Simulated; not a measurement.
# Single-point calculation of TaW

The run: single-point calculation of TaW (Cmme, 8 atoms in the cell). Method and program: DFT, PBE, plane waves, PAW, no spin polarisation.

The structure derives from an entry of the Crystallography Open Database. Figures and captions count atoms from 1; the log counts them from 0 in places.

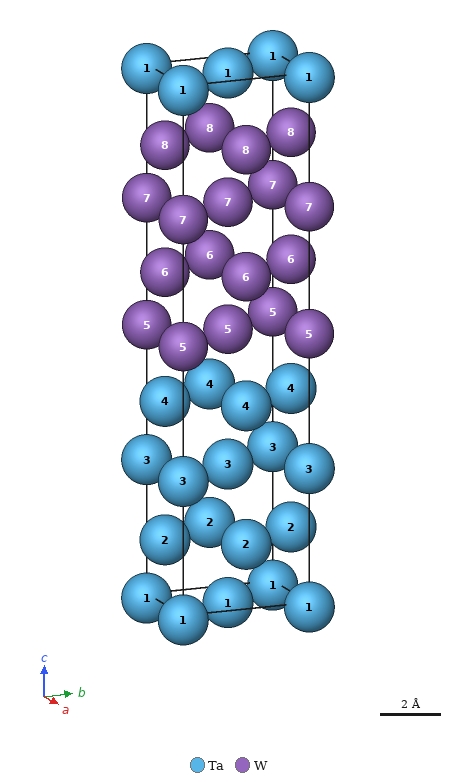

Fig. 1: The structure as given in the input (spheres-only view of the cell 2 times as large as that of the calculation, set on its symmetry axes, seen slightly off an axis; atoms are numbered from 1 in the order of the input).

### Input
```yaml
crystal:
  lattice:
    - [-0.9464353159, -2.6455877517, 0.0]
    - [2.8097624913, 0.0104451892, 0.0]
    - [0.0, 0.0, 18.4282146544]
  atoms:
    - { symbol: Ta, position: [0.0, 0.0, -0.0085408898] }
    - { symbol: Ta, position: [0.5, 0.5, 0.1220755253] }
    - { symbol: Ta, position: [1.0, 0.0, 0.2529244747] }
    - { symbol: Ta, position: [0.5, 0.5, 0.3835408898] }
    - { symbol: W, position: [1.0, 0.0, 0.5077169133] }
    - { symbol: W, position: [0.5, 0.5, 0.6274611132] }
    - { symbol: W, position: [1.0, 0.0, 0.7475388868] }
    - { symbol: W, position: [0.5, 0.5, 0.8672830867] }
  symmetry: { detect: false }
basis:
  ecutwfc: 420
kpoints:
  mp_grid: { grid: [11, 11, 2] }
hamiltonian:
  xc: pbe
scf:
  occupations: { method: gaussian, width: 0.1 }
  lower_state_search: light
output:
  forces: true
  eigenvalues: true
  stress: true
```

Launched with:
```bash
dft run input.yaml --threads 2 --pin off --max-ram 5120MiB --backend cpu --events-out ev --progress --plain --runs-dir out
```

### The program's output
```
Engine: dft, aarch64-unknown-linux-gnu
Pseudopotentials: kind: paw
Pseudopotential: Ta, paw, valence charge 13, recommended cutoff 420 eV (normal), Ta.paw
Pseudopotential: W, paw, valence charge 14, recommended cutoff 420 eV (normal), W.paw
Functional definition: PBE
  parameter kappa = 0.804
  parameter beta = 0.06672455060314922
  exchange = pbe_x(kappa = kappa, mu = beta*pi^2/3)
  correlation = pbe_c(beta = beta)
Crystal: 8 atoms, lattice volume = 136.803 Å³
Basis set: ecut = 420 eV, 2675 PW (Γ), exchange–correlation on 40×40×250 points (8 copies of the dense FFT grid, shifted against one another)
Bands: 65, of which v1, the nominal top of the filled ones, is band 54 counted from 1 (53 counted from 0)
Symmetry: 1 space group operations
k-points: 122 of 242 (time reversal used)
Non-local potential: Ta, projectors of the file, l = 0: 3, l = 1: 2, l = 2: 2, l = 3: 1
Non-local potential: W, projectors of the file, l = 0: 3, l = 1: 2, l = 2: 2, l = 3: 1
PAW form: soft (Blöchl's): semilocal exchange-correlation on the pseudo side does not see the compensation charge
PAW one-centre angular grid: Ta, 590 points (default); XC on 64 Gauss nodes
PAW one-centre angular grid: W, 590 points (default); XC on 64 Gauss nodes
Initial density: superposition of atomic densities (neutral atoms: chi_scale 0, normalization atom), corrected by the library's trained network
Initial wavefunctions: pseudopotential atomic-orbital guess
Functional: x = pbe(κ = 0.804, μ = 0.2195149727645171), c = pbe(β = 0.06672455060314922)
SCF iter   1: F=—  HF=-81268.831412 eV  |F-HF|=—  |Δ(HF+E_count)|=         —  Δρ=1.64e-2  dr2=2.14e1  ethr=1.77e-3  ⟨swp⟩=4.8  Hψ=29719  notcnv=0  defer=4
preconditioner: auto → Kerker (q_TF=auto, 2.623 Å⁻¹)  [metal: Δε(μ)=0.009 eV  Ē_g=4.745 eV  σ=0.100 eV  W_gap=0.05  n_scr=42 (ndim 8)  ℏωp=21.1 eV  f_vac=0.000  D(μ)=4.79/eV (n_scr^D=34)]
SCF iter   2: F=—  HF=-81268.544968 eV  |F-HF|=—  |Δ(HF+E_count)|=   2.86e-1  Δρ=6.97e-3  dr2=4.71e0  ethr=1.77e-3  ⟨swp⟩=1.2  Hψ=9173  notcnv=0  defer=36
SCF iter   3: F=—  HF=-81268.461570 eV  |F-HF|=—  |Δ(HF+E_count)|=   8.34e-2  Δρ=2.45e-3  dr2=1.04e-1  ethr=1.77e-3  ⟨swp⟩=1.6  Hψ=7606  notcnv=0  defer=39
SCF iter   4: F=—  HF=-81268.456368 eV  |F-HF|=—  |Δ(HF+E_count)|=   5.20e-3  Δρ=8.21e-4  dr2=1.00e-2  ethr=9.63e-5  ⟨swp⟩=1.2  Hψ=9177  notcnv=0  defer=367
SCF iter   5: F=—  HF=-81268.455909 eV  |F-HF|=—  |Δ(HF+E_count)|=   4.59e-4  Δρ=2.70e-4  dr2=2.62e-4  ethr=9.28e-6  ⟨swp⟩=2.0  Hψ=7998  notcnv=0  defer=367
SCF iter   6: F=—  HF=-81268.455890 eV  |F-HF|=—  |Δ(HF+E_count)|=   1.84e-5  Δρ=8.36e-5  dr2=2.76e-5  ethr=2.42e-7  ⟨swp⟩=2.0  Hψ=10074  notcnv=0  defer=367
SCF iter   7: F=—  HF=-81268.455918 eV  |F-HF|=—  |Δ(HF+E_count)|=   2.80e-5  Δρ=2.28e-5  dr2=2.35e-6  ethr=2.56e-8  ⟨swp⟩=2.0  Hψ=9678  notcnv=0  defer=367
SCF iter   8: F=—  HF=-81268.455918 eV  |F-HF|=—  |Δ(HF+E_count)|=   9.56e-8  Δρ=6.46e-6  dr2=2.10e-7  ethr=2.17e-9  ⟨swp⟩=2.0  Hψ=8940  notcnv=0  defer=367
SCF iter   9: F=-81268.455918 eV  HF=-81268.455918 eV  |F-HF|=1.31e-8  |Δ(HF+E_count)|=   5.54e-9  Δρ=1.13e-6  dr2=1.38e-8  ethr=9.26e-11  ⟨swp⟩=12.0  Hψ=31084  notcnv=0
SCF 1 converged in 9 iterations: F = -81268.455918 eV  dr2 = 1.38e-8
  greatest PAW one-centre occupation: 1.000 electrons in one spin orbital (limit 2), on the W atom at site 4 (counted from 0), in its partial waves of l = 0
SCF converged after 9 iterations
Free energy (F): -81268.455918 eV
Harris-Foulkes:  -81268.455918 eV  (|F-HF|=1.31e-8)
Internal energy: -81268.425342 eV  (E = F + TS)
E sigma→0 (E₀):  -81268.440630 eV
Entropy (-TS):   -0.030576 eV (-3.822 meV/atom)
Fermi energy:    20.141075 eV
--- Per-component energies (eV) ---
  E_band       = -782.750163
  E_kinetic    = 3261.063718
  E_local      = -5346.695905  (includes V_loc(G=0)·N_el)
  E_nonlocal   = 61.808409
  E_hartree    = 1981.817354
  E_xc         = -1940.893722
  E_vxc        = -1770.461262  (∫ρ·V_xc dr)
  E_paw        = -67836.616264  (= ΣΔE_a)
  E_vpaw       = -952.103891  (= ΣTr[D̂ρ^β])
  E_aug_tail   = 0.000343  (compensation charges beyond the density's cutoff)
  E_ewald      = -11448.909275
  E_smearing   = -0.030576  (= −TS)
  E_closure    = 0.000000  (closes the sum)
  Σ components = -81268.455918   (vs F -81268.455918, Δ=0.00e0)
--- Forces (eV/Å), atoms counted from 1 ---
  atom   1  Ta    -0.00000001     0.00000001     0.02717860
  atom   2  Ta    -0.00000000     0.00000000     0.00144636
  atom   3  Ta     0.00000001    -0.00000000    -0.00144611
  atom   4  Ta     0.00000001     0.00000000    -0.02717869
  atom   5  W     -0.00000001    -0.00000000     0.01386129
  atom   6  W      0.00000001    -0.00000001     0.02734122
  atom   7  W      0.00000000    -0.00000001    -0.02734132
  atom   8  W      0.00000001    -0.00000001    -0.01386133
  max |Σ_I F_I| component: 1.70e-8 eV/Å
--- Stress (GPa, compression-positive) ---
        0.234975      -0.027004      -0.000000
       -0.027004       0.254070      -0.000000
       -0.000000      -0.000000      -0.012006
  P = ⅓ Tr σ = 0.1590 GPa (1.590 kbar)
--- Band table (eV; the first three rows and the last of 122) ---
  k-point 0: bands = ["-53.8324", "-53.7670", "-53.5426", "-53.5413", "-46.8852", "-46.8798", "-46.8219", "-46.7783", "-18.5198", "-18.1222", "-17.8876", "-17.7011", "-17.6975", "-17.5782", "-17.5764", "-17.4780", "-17.4658", "-17.4313", "-17.3281", "-17.3281", "-13.8902", "-13.6484", "-13.3076", "-13.0850", "-13.0387", "-13.0024", "-12.9344", "-12.8307", "-12.7993", "-12.7993", "-12.7291", "-12.7261", "11.2369", "12.1905", "12.5486", "13.8427", "13.9182", "14.4863", "15.0615", "15.5336", "17.0838", "17.6674", "18.3351", "18.9437", "19.0269", "19.0694", "19.1106", "19.1845", "19.4021", "19.5796", "20.0004", "20.0460", "20.0618", "20.0875", "20.3669", "20.3908", "20.5115", "21.3627", "21.4775", "21.9277", "21.9631", "22.3435", "22.3846", "22.4514", "22.5409"]
  k-point 1: bands = ["-53.8324", "-53.7670", "-53.5426", "-53.5413", "-46.8852", "-46.8798", "-46.8219", "-46.7783", "-18.5198", "-18.1223", "-17.8876", "-17.7011", "-17.6975", "-17.5782", "-17.5764", "-17.4780", "-17.4658", "-17.4313", "-17.3281", "-17.3281", "-13.8902", "-13.6485", "-13.3076", "-13.0850", "-13.0387", "-13.0025", "-12.9344", "-12.8307", "-12.7993", "-12.7993", "-12.7291", "-12.7261", "11.2528", "12.0265", "13.0580", "13.1355", "14.2944", "14.5179", "15.0143", "15.5243", "17.0839", "17.6661", "18.3479", "18.8376", "19.0682", "19.1539", "19.1730", "19.1868", "19.3283", "19.5051", "19.7343", "19.9968", "20.0757", "20.3359", "20.3844", "20.5045", "20.7951", "20.9710", "21.8124", "21.9200", "21.9568", "22.0020", "22.3846", "22.3866", "22.4660"]
  k-point 2: bands = ["-53.8269", "-53.7640", "-53.5390", "-53.5379", "-46.8785", "-46.8736", "-46.8160", "-46.7738", "-18.4994", "-18.1421", "-17.8867", "-17.8107", "-17.6190", "-17.6090", "-17.6088", "-17.5461", "-17.4692", "-17.4393", "-17.3572", "-17.3563", "-13.8662", "-13.6413", "-13.3245", "-13.1286", "-13.0698", "-13.0417", "-12.9440", "-12.8868", "-12.8384", "-12.8361", "-12.7704", "-12.7607", "11.5115", "12.4482", "12.8175", "14.0924", "14.1706", "14.7515", "15.3362", "15.8215", "17.1309", "17.6853", "18.3329", "18.7402", "18.7618", "18.9190", "19.0410", "19.1607", "19.2815", "19.6248", "19.7181", "19.7649", "19.9365", "20.1603", "20.1720", "20.5051", "20.7824", "20.9794", "21.5170", "21.7196", "21.7282", "22.1651", "22.3899", "22.4216", "22.7298"]
  k-point 121: bands = ["-53.7564", "-53.7330", "-53.4952", "-53.4951", "-46.7990", "-46.7988", "-46.7409", "-46.7245", "-18.5296", "-18.5142", "-18.2659", "-18.2219", "-17.9537", "-17.8737", "-17.8105", "-17.6874", "-17.6156", "-17.5263", "-17.4609", "-17.4383", "-13.9446", "-13.9354", "-13.8793", "-13.8542", "-13.4480", "-13.3402", "-13.2357", "-13.1731", "-12.9855", "-12.9752", "-12.8971", "-12.8872", "14.7662", "14.7865", "15.3777", "15.5871", "16.0400", "16.3461", "16.5225", "16.8316", "17.2388", "17.3259", "17.7330", "17.8610", "18.2010", "18.3021", "18.4104", "18.6801", "18.8041", "18.8353", "18.9039", "19.1963", "19.8210", "19.9259", "20.4253", "20.4529", "21.6292", "21.6959", "22.3328", "22.4725", "23.0644", "23.1223", "23.5641", "23.5650", "24.0404"]
```

### Results in brief

```csv
quantity,value
outcome,converged
space group (tolerance 0.01 Å),Cmme (67)
electrons treated,108
free energy,−81268.4559 eV
Fermi energy,20.141 eV
gap on the k-point mesh,none (metallic)
pressure,0.16 GPa
largest force (length of the vector),0.027 eV/Å
hardware,"2 threads of Arm Neoverse V1, 24 GiB of memory available, shared host"
wall time,60 s (CPU time 2 min)
peak memory,0.92 GiB
```

### Remarks

Settings chosen away from the usual ones: scf.lower_state_search set to light; kpoints.mp_grid.grid set to [11, 11, 2] (from [14, 14, 2]); crystal.symmetry set to {"detect": false}. These settings are looser than, or depart from, a standard set-up, so the numbers are not reference values for this system. Spin–orbit coupling is left out, which matters for Ta and W.
